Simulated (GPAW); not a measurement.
A computed F K-edge spectrum of one site in a crystal of Cr, F and K, with its zero at a photon energy of about 680.3 eV (LDA puts this hole about 5 eV below PBE, itself good to a few eV). Method: GPAW, LDA + U, full core hole (charged cell) in a small cell, dipole transitions, broadening that rises with energy.

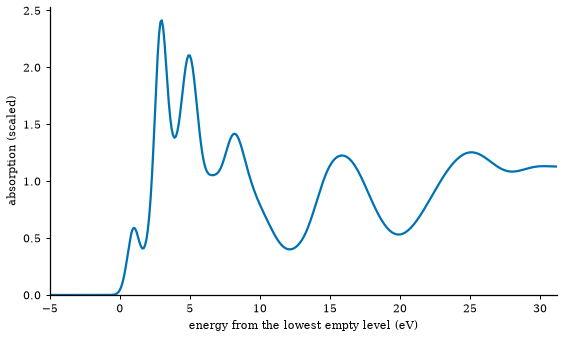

Energy from the lowest empty level; intensity scaled to a mean of 1 over the first 20 eV.

**Question.** Which coordination does this site have?

A K edge sees empty p states; the first features are F p mixed into the empty d states of the Cr neighbours, and the broad ones above probably into the cations' higher empty bands. It is atom 9 of KCrF3 (I4/mcm), with 2 Cr at 2.01 Å (linear, site symmetry -42m). Its main maxima below 24 eV lie at 1.0 eV (0.59), 3.0 eV (2.41), 4.9 eV (2.11), 8.2 eV (1.42) and 15.9 eV (1.23). A near-edge spectrum doesn't fix the structure by itself; it is matched against candidates. The hole lies in one spin channel, while the script sums the empty states of both and takes the lower zero; where the two channels are split, this blurs and shifts the curve. The crystal has 2 inequivalent F sites and not all are shown here, while a measurement adds them all. The spins start antiferromagnetically in a simple order, which needn't be the measured one; gap and edge can depend on it. The holes are only 5.9 Å apart, so the shape is probably not converged with cell size; no larger cell was run here. The mesh is coarse (0.37 Å⁻¹ between points), so small maxima may be mesh ripples. The structure is a published determination, not relaxed.

Wall times of the underlying runs (GPAW, LDA+U, spin-polarised, KCrF3, 10 atoms, k-mesh 3×3×3, cutoff 500 eV), all on 4 MPI ranks of Intel Xeon Platinum 8488C (Sapphire Rapids), shared host:

| run | spectrum's k-mesh | empty bands | core hole | wall time |
| --- | --- | --- | --- | --- |
| SCF | – | – | – | 34 s |
| core-level spectrum | 4×4×4 | 100 | FCH | 2 min |

[Hosts, paths, dates, database ids (printed as entryN), source tags and the programs' standing remarks are cut or masked in the printed files.]

[Lists of maxima count a maximum above −3 eV only where it reaches 4 % of the highest in the window and stands out from its surroundings by 2 % of it (1.5 % where it reaches 55 %); shoulders and weaker maxima are passed over, and of the rest the first, up to two pre-edge ones and the few strongest are named.]
